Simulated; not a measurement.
# (H2Al-mu-F)2 (Al₂H₄F₂): single points with varied inputs

Aim: run (H2Al-mu-F)2 (Al₂H₄F₂) under a spread of inputs, and see what each costs and gives.

Method: the settings change from run to run; program: unnamed code, Gaussian basis.

### 1 The molecule

An earlier PBE0-D4/def2-SVP relaxation fixed the geometry.

8 atoms, charge 0, spin multiplicity 1.

Atoms are counted from 1 here; the program's logs count them from 0.

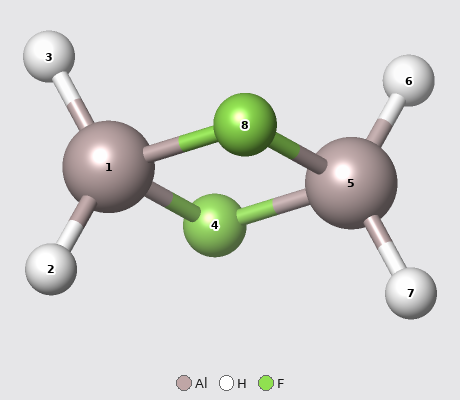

The structure; aluminium light grey, hydrogen white, fluorine green; atoms are numbered from 1 in the order of the file.

### 2 PBE0/cc-pVTZ

Set apart from the defaults: coordinates scaled by 1.05.

Input file in.yaml:

```yaml
crystal:
  periodic: [false, false, false]
  atoms:
    - {symbol: Al, position_ang: [-0.795555, 1.258593, -0.056202]}
    - {symbol: H, position_ang: [-2.384268, 1.126912, 0.387835]}
    - {symbol: H, position_ang: [0.025270, 2.606286, -0.554704]}
    - {symbol: F, position_ang: [-0.308533, -0.247506, -1.175585]}
    - {symbol: Al, position_ang: [0.795488, -1.258635, 0.056228]}
    - {symbol: H, position_ang: [2.384012, -1.125583, -0.388095]}
    - {symbol: H, position_ang: [-0.024147, -2.607084, 0.554627]}
    - {symbol: F, position_ang: [0.307722, 0.247007, 1.175886]}
basis:
  gaussian: {orbitals: cc-pVTZ}
hamiltonian: {xc: {name: PBE0}}
```

Run with:

```bash
> dft run in.yaml --threads 4 --pin off --events-out ev --progress --plain --max-ram 3916MiB
```

The log of the run:

```text
Functional definition: PBE0
  name "PBE0"
  cite "Adamo & Barone, J. Chem. Phys. 110, 6158 (1999) doi:10.1063/1.478522"
  cite "Perdew, Burke & Ernzerhof, Phys. Rev. Lett. 77, 3865 (1996) doi:10.1103/PhysRevLett.77.3865"
  parent pbe
  parameter a = 0.25
  parameter kappa = 0.804
  parameter beta = 0.06672455060314922
  exchange = (1 - a)*pbe_x(kappa = kappa, mu = beta*pi^2/3) + a*exact_x
  correlation = pbe_c(beta = beta)
1102 factors; their error is unknown
mean field evaluation 1: about -18685.5032 eV, gradient 4.3e1 eV
mean field evaluation 2: about -18682.5273 eV, gradient 6.5e1 eV
mean field evaluation 4: about -18688.0919 eV, gradient 6.7e-1 eV
mean field evaluation 8: about -18688.1318 eV, gradient 1.5e-1 eV
mean field -18688.13182197 eV, -686.7761771868 hartree, gradient 6.1e-5 eV, S^2 0.000000; 0 other end points of the search recorded, 0 dependent functions left out
reference -18688.13186251 eV, -686.7761786764 hartree; 24, 24 occupied and 160, 160 virtual orbitals, 1102 factors
Total energy: -18688.13186251 eV, -686.7761786764 hartree
```

Run time: 1.1 s. Hardware: 4 threads of Arm Neoverse V2, shared host.

### 3 B97M-V/6-31++G**

This run has unrestricted orbitals, a point charge of 0.50 e beside it.

Input file in.yaml:

```yaml
crystal:
  periodic: [false, false, false]
  atoms:
    - {symbol: Al, position_ang: [-0.757671, 1.198660, -0.053526]}
    - {symbol: H, position_ang: [-2.270731, 1.073249, 0.369367]}
    - {symbol: H, position_ang: [0.024066, 2.482177, -0.528289]}
    - {symbol: F, position_ang: [-0.293841, -0.235720, -1.119605]}
    - {symbol: Al, position_ang: [0.757607, -1.198700, 0.053550]}
    - {symbol: H, position_ang: [2.270487, -1.071984, -0.369614]}
    - {symbol: H, position_ang: [-0.022997, -2.482937, 0.528216]}
    - {symbol: F, position_ang: [0.293069, 0.235245, 1.119891]}
basis:
  gaussian: {orbitals: "6-31++G**", point_charges: [{charge: 0.50, position_ang: [6.974, 0.118, 0.836]}]}
magnetization: {spin_polarized: true, initial_magnetization: 0}
hamiltonian: {xc: {name: B97M-V}}
scf: {omitted_lower_state_checks: [starts]}
output: {forces: true}
```

Launched as before.

The log of the run:

```text
Functional definition: B97M-V
  name "B97M-V"
  cite "Mardirossian & Head-Gordon, J. Chem. Phys. 142, 074111 (2015) doi:10.1063/1.4907719"
  cite "Becke, J. Chem. Phys. 107, 8554 (1997) doi:10.1063/1.475007"
  cite "Vydrov & Van Voorhis, J. Chem. Phys. 133, 244103 (2010) doi:10.1063/1.3521275"
  # Of w^i u^j: cxij and so on, Table III.
  parameter cx00 = 1.000
  parameter cx01 = 1.308
  parameter cx02 = 1.901
  parameter cx10 = 0.416
  parameter cx11 = 3.070
  parameter css00 = 1.000
  parameter css02 = -1.855
  parameter css10 = -5.668
  parameter css32 = -20.497
  parameter css42 = -20.364
  parameter cos00 = 1.000
  parameter cos01 = 1.573
  parameter cos03 = -6.298
  parameter cos10 = 2.535
  parameter cos32 = -6.427
  parameter b = 6.0
  parameter c = 0.01
  gx(w, u) = cx00 + cx01*u + cx02*u^2 + (cx10 + cx11*u)*w
  gss(w, u) = css00 + css02*u^2 + css10*w + (css32*w^3 + css42*w^4)*u^2
  gos(w, u) = cos00 + cos01*u + cos03*u^3 + cos10*w + cos32*w^3*u^2
  exchange = spin_sum(e_x_unif_s*gx(b97_w, b97_u_x))
  correlation = spin_sum(e_c_pw_mod_same_spin*gss(b97_w, b97_u_same))
      + integral(e_c_pw_mod_opposite_spin*gos(b97_w_opposite, b97_u_opposite)) + vv10(b, c)
these checks for a lower state are left out or cut short: starts
1014 factors; their error is unknown
mean field evaluation 1: about -18688.8948 eV, gradient 3.3e1 eV
mean field evaluation 2: about -18684.0297 eV, gradient 5.3e1 eV
mean field evaluation 4: about -18692.5063 eV, gradient 6.0e-1 eV
mean field evaluation 8: about -18692.4240 eV, gradient 1.0e-1 eV
mean field -18692.42400594 eV, -686.9339120381 hartree, gradient 8.8e-5 eV, S^2 0.000000; 0 other end points of the search recorded, 0 dependent functions left out
the calculation of the forces begins
reference -18692.42412859 eV, -686.9339165457 hartree; 24, 24 occupied and 84, 84 virtual orbitals, 1014 factors
Total energy: -18692.42412859 eV, -686.9339165457 hartree
Atom 0 at    -0.757671     1.198660    -0.053526 Å, force    -0.158894     0.043574    -0.025539 eV/Å
Atom 1 at    -2.270731     1.073249     0.369367 Å, force     0.189014     0.011547    -0.043329 eV/Å
Atom 2 at     0.024066     2.482177    -0.528289 Å, force    -0.032679    -0.140050     0.053768 eV/Å
Atom 3 at    -0.293841    -0.235720    -1.119605 Å, force     0.123773    -0.027400     0.118014 eV/Å
Atom 4 at     0.757607    -1.198700     0.053550 Å, force    -0.296362     0.028978    -0.019289 eV/Å
Atom 5 at     2.270487    -1.071984    -0.369614 Å, force    -0.044301     0.011448     0.057820 eV/Å
Atom 6 at    -0.022997    -2.482937     0.528216 Å, force     0.146570     0.140405    -0.053136 eV/Å
Atom 7 at     0.293069     0.235245     1.119891 Å, force     0.084106    -0.066899    -0.079832 eV/Å
Dipole moment:    -0.081563    -0.004097     0.000912 e Å
Checks for a lower state left out: starts
```

It took 6.5 s on 4 threads of Arm Neoverse V2, shared host.

Largest force 0.298 eV/Å, dipole 0.39 D, ⟨S²⟩ 0.000.

### 4 B2GP-PLYP/def2-mTZVPP

Set apart from the defaults: a point charge of 2.00 e beside it.

Changes to in.yaml since step 3:

```diff
@@ -12,6 +12,3 @@
 basis:
-  gaussian: {orbitals: "6-31++G**", point_charges: [{charge: 0.50, position_ang: [6.974, 0.118, 0.836]}]}
-magnetization: {spin_polarized: true, initial_magnetization: 0}
-hamiltonian: {xc: {name: B97M-V}}
-scf: {omitted_lower_state_checks: [starts]}
-output: {forces: true}
+  gaussian: {orbitals: def2-mTZVPP, point_charges: [{charge: 2.00, position_ang: [4.772, 0.279, 0.680]}]}
+hamiltonian: {xc: {name: B2GP-PLYP}}
```

Same command.

The log of the run:

```text
Functional definition: B2GP-PLYP
  name "B2GP-PLYP"
  cite "Karton, Tarnopolsky, Lamère, Schatz & Martin, J. Phys. Chem. A 112, 12868 (2008) doi:10.1021/jp801805p"
  cite "Becke, Phys. Rev. A 38, 3098 (1988) doi:10.1103/PhysRevA.38.3098"
  cite "Lee, Yang & Parr, Phys. Rev. B 37, 785 (1988) doi:10.1103/PhysRevB.37.785"
  parameter a = 0.65
  parameter c = 0.36
  exchange = (1 - a)*b88_x + a*exact_x
  correlation = (1 - c)*lyp_c + c*(mp2_os + mp2_ss)
998 factors; integrals over basis functions are off by at most 1.5e-3 eV
mean field evaluation 1: about -18678.8524 eV, gradient 3.8e1 eV
mean field evaluation 2: about -18678.8774 eV, gradient 3.8e1 eV
mean field evaluation 4: about -18681.1065 eV, gradient 1.3e0 eV
mean field evaluation 8: about -18681.1163 eV, gradient 9.9e-3 eV
mean field evaluation 16: about -18681.1163 eV, gradient 8.2e-7 eV
mean field -18681.11625559 eV, -686.5183598775 hartree, gradient 8.2e-7 eV, S^2 0.000000; 0 other end points of the search recorded, 0 dependent functions left out
12 core orbitals not correlated: weight in the atoms' cores, before any rotation towards them, 1.000 or more for the frozen orbitals, at most 0.000 for the correlated occupied ones
reference -18681.11639724 eV, -686.5183650832 hartree; 12, 12 occupied and 88, 88 virtual orbitals, 998 factors
second order -17.70206619 eV of doubles, -0.00000000 eV of singles
Total energy: -18687.48914107 eV, -686.7525590993 hartree
```

It took 1.1 s on 4 threads of Arm Neoverse V2, shared host.

### 5 B97M-V/cc-pVDZ

Set apart from the defaults: a grid of angular degree 11, a point charge of 2.00 e beside it, high accuracy.

Changes to in.yaml since step 4:

```diff
@@ -12,3 +12,5 @@
 basis:
-  gaussian: {orbitals: def2-mTZVPP, point_charges: [{charge: 2.00, position_ang: [4.772, 0.279, 0.680]}]}
-hamiltonian: {xc: {name: B2GP-PLYP}}
+  gaussian: {orbitals: cc-pVDZ, final_grid: {core_spheres: 5, valence_spheres: 4, degree: 11}, point_charges: [{charge: 2.00, position_ang: [6.366, 0.793, -0.479]}]}
+hamiltonian: {xc: {name: B97M-V}}
+accuracy: high
+scf: {omitted_lower_state_checks: [starts]}
```

The command is unchanged.

The log of the run:

```text
Functional definition: B97M-V
  name "B97M-V"
  cite "Mardirossian & Head-Gordon, J. Chem. Phys. 142, 074111 (2015) doi:10.1063/1.4907719"
  cite "Becke, J. Chem. Phys. 107, 8554 (1997) doi:10.1063/1.475007"
  cite "Vydrov & Van Voorhis, J. Chem. Phys. 133, 244103 (2010) doi:10.1063/1.3521275"
  # Of w^i u^j: cxij and so on, Table III.
  parameter cx00 = 1.000
  parameter cx01 = 1.308
  parameter cx02 = 1.901
  parameter cx10 = 0.416
  parameter cx11 = 3.070
  parameter css00 = 1.000
  parameter css02 = -1.855
  parameter css10 = -5.668
  parameter css32 = -20.497
  parameter css42 = -20.364
  parameter cos00 = 1.000
  parameter cos01 = 1.573
  parameter cos03 = -6.298
  parameter cos10 = 2.535
  parameter cos32 = -6.427
  parameter b = 6.0
  parameter c = 0.01
  gx(w, u) = cx00 + cx01*u + cx02*u^2 + (cx10 + cx11*u)*w
  gss(w, u) = css00 + css02*u^2 + css10*w + (css32*w^3 + css42*w^4)*u^2
  gos(w, u) = cos00 + cos01*u + cos03*u^3 + cos10*w + cos32*w^3*u^2
  exchange = spin_sum(e_x_unif_s*gx(b97_w, b97_u_x))
  correlation = spin_sum(e_c_pw_mod_same_spin*gss(b97_w, b97_u_same))
      + integral(e_c_pw_mod_opposite_spin*gos(b97_w_opposite, b97_u_opposite)) + vv10(b, c)
these checks for a lower state are left out or cut short: starts
1932 factors; integrals over basis functions are off by at most 3.3e-9 eV
mean field evaluation 1: about -18690.3416 eV, gradient 4.0e1 eV
mean field evaluation 2: about -18687.6016 eV, gradient 6.0e1 eV
mean field evaluation 4: about -18693.0075 eV, gradient 7.4e-1 eV
mean field evaluation 8: about -18693.0770 eV, gradient 4.4e-2 eV
mean field evaluation 16: about -18693.0770 eV, gradient 5.7e-6 eV
mean field -18693.07696369 eV, -686.9579077928 hartree, gradient 9.5e-8 eV, S^2 0.000000; 0 other end points of the search recorded, 0 dependent functions left out
reference -18693.07697032 eV, -686.9579080367 hartree; 24, 24 occupied and 60, 60 virtual orbitals, 1932 factors
Total energy: -18693.07697032 eV, -686.9579080367 hartree
Checks for a lower state left out: starts
```

It took 13 s on 4 threads of Arm Neoverse V2, shared host.

### 6 The runs in one table

```
                level  charge  multiplicity               geometry  functions  energy (eV)   time
         PBE0/cc-pVTZ       0             1                 scaled        184   -18688.132  1.1 s
     B97M-V/6-31++G**       0             1  relaxed, point charge        108   -18692.424  6.5 s
B2GP-PLYP/def2-mTZVPP       0             1  relaxed, point charge        112   -18687.489  1.1 s
       B97M-V/cc-pVDZ       0             1  relaxed, point charge         84   -18693.077   13 s
```

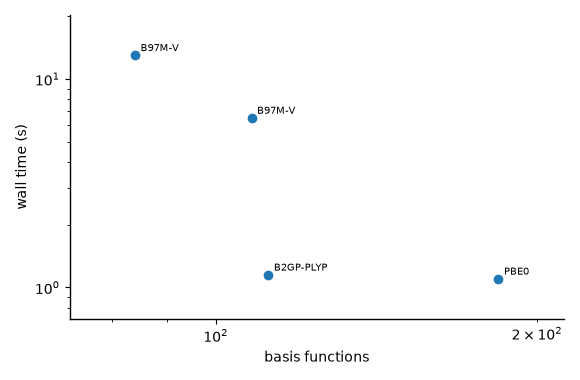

Wall time against the number of basis functions (shared host).

### 7 Outcome

| quantity | value |
| --- | --- |
| runs | 4 |
| quickest | PBE0/cc-pVTZ, 1.1 s |
| slowest | B97M-V/cc-pVDZ, 13 s |

What this shows: The runs differ in state or geometry as well as level, so their energies can't be set against each other. Run time spans a factor of 12, from PBE0/cc-pVTZ to B97M-V/cc-pVDZ. The jobs differ in tasks and options as well as level.
